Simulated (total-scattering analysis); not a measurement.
# Wurtzite CdSe from 100 to 1910 K: peaks of G(r) and thermal motion

432 atoms of wurtzite CdSe were heated step by step at zero pressure. The method: classical molecular dynamics, Stillinger-Weber II-VI potential (Zhou et al., Phys. Rev. B 88, 085309 (2013)). On the left stands the X-ray G(r) at three temperatures, each an average over 5.2 ps, on the right the mean square displacement along one direction.

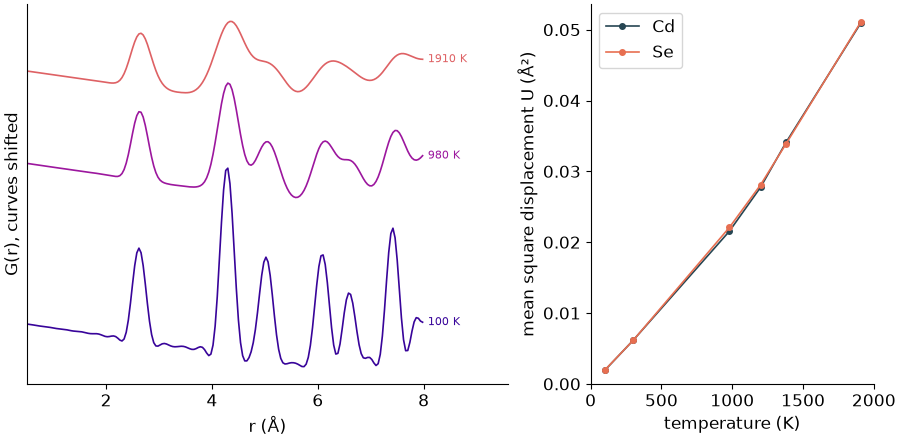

The peaks of G(r) are the distances between atoms; small ripples between them can come from the limited range of Q. Heating makes them wider and lower, since every atom swings further: U of Cd grows from 0.0061 Å² at 300 K to 0.051 Å² at 1910 K. Over that range T rises 6.4-fold and U 8.3-fold, more than in proportion, since the vibrations aren't quite harmonic. The motion is classical, so U goes to zero with the temperature; real atoms keep their zero-point motion. None of the runs shown melted in its few picoseconds. A small perfect crystal without a surface can be heated well beyond its melting point before it melts.

Values given without a source come from calculations.

Measured cost: 17 s on 1 thread of Intel Xeon Platinum 8488C (Sapphire Rapids), shared host (LAMMPS, dynamics of 29083 steps in all, CdSe, 432 atoms).
